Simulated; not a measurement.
**Single-point calculation of H2S**

System: H2S.
Method: RKS wB97X-V/def2-TZVPP.

The geometry comes from this level: PBE0-D4/def2-TZVP.

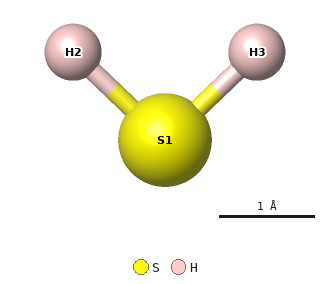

**Figure 1.** The input geometry (ball-and-stick view, seen on its broad side; atoms are numbered from 1 in the order of the input). Bond lengths as drawn: H–S 1.34 Å.

### Input file
```yaml
crystal:
  periodic: [false, false, false]
  atoms:
    - {symbol: S, position_ang: [0.836126, -1.041835, -0.774010]}
    - {symbol: H, position_ang: [1.702518, -0.983193, 0.248324]}
    - {symbol: H, position_ang: [1.412443, -0.000841, -1.393228]}
basis:
  gaussian: {orbitals: def2-TZVPP}
hamiltonian: {xc: {name: wB97X-V}}
```

Hardware: 8 threads of AMD EPYC, 31 GiB of memory available, shared host.

Launch command:
```bash
dft run in.yaml --threads 8 --pin off --events-out ev --progress --plain --max-ram 19148MiB
```

### Log
```
Functional definition: wB97X-V
  name "wB97X-V"
  cite "Mardirossian & Head-Gordon, Phys. Chem. Chem. Phys. 16, 9904 (2014) doi:10.1039/C3CP54374A"
  cite "Becke, J. Chem. Phys. 107, 8554 (1997) doi:10.1063/1.475007"
  cite "Vydrov & Van Voorhis, J. Chem. Phys. 133, 244103 (2010) doi:10.1063/1.3521275"
  parameter omega = 0.3/bohr
  parameter cx = 0.167
  parameter cx1 = 0.603
  parameter cx2 = 1.194
  parameter css0 = 0.556
  parameter css1 = -0.257
  parameter cos0 = 1.219
  parameter cos1 = -1.850
  parameter b = 6.0
  parameter c = 0.01
  exchange = spin_sum(e_x_unif_sr(omega)*poly(b97_u_x, 1 - cx, cx1, cx2)) + cx*exact_x_sr(omega) + exact_x_lr(omega)
  correlation = spin_sum(e_c_pw_same_spin*poly(b97_u_same, css0, css1))
      + integral(e_c_pw_opposite_spin*poly(b97_u_opposite, cos0, cos1)) + vv10(b, c)
409 factors; their error is unknown
87 factors; integrals over basis functions are off by at most 4.4e-5 eV
mean field evaluation 1: about -10866.2845 eV, gradient 1.0e1 eV
mean field evaluation 2: about -10866.5833 eV, gradient 6.3e0 eV
mean field evaluation 4: about -10866.6565 eV, gradient 2.1e-1 eV
mean field evaluation 8: about -10866.6639 eV, gradient 1.2e-3 eV
mean field -10866.66389060 eV, -399.3425322903 hartree, gradient 7.8e-5 eV, S^2 0.000000; 0 other end points of the search recorded, 0 dependent functions left out
reference -10866.66388944 eV, -399.3425322475 hartree; 9, 9 occupied and 61, 61 virtual orbitals, 409 factors
Total energy: -10866.66388944 eV, -399.3425322475 hartree
```

### Summary

| quantity | value |
| --- | --- |
| outcome | converged |
| total energy | −10866.6639 eV |
| SCF solution under orbital rotations | stable |
| peak memory | 0.49 GiB |

Time and hardware: the wB97X-V/def2-TZVPP run behind this (3 atoms in its input) took 0.35 s of wall time on 8 threads of AMD EPYC 7R43. The machine was shared, and the program was a development build.
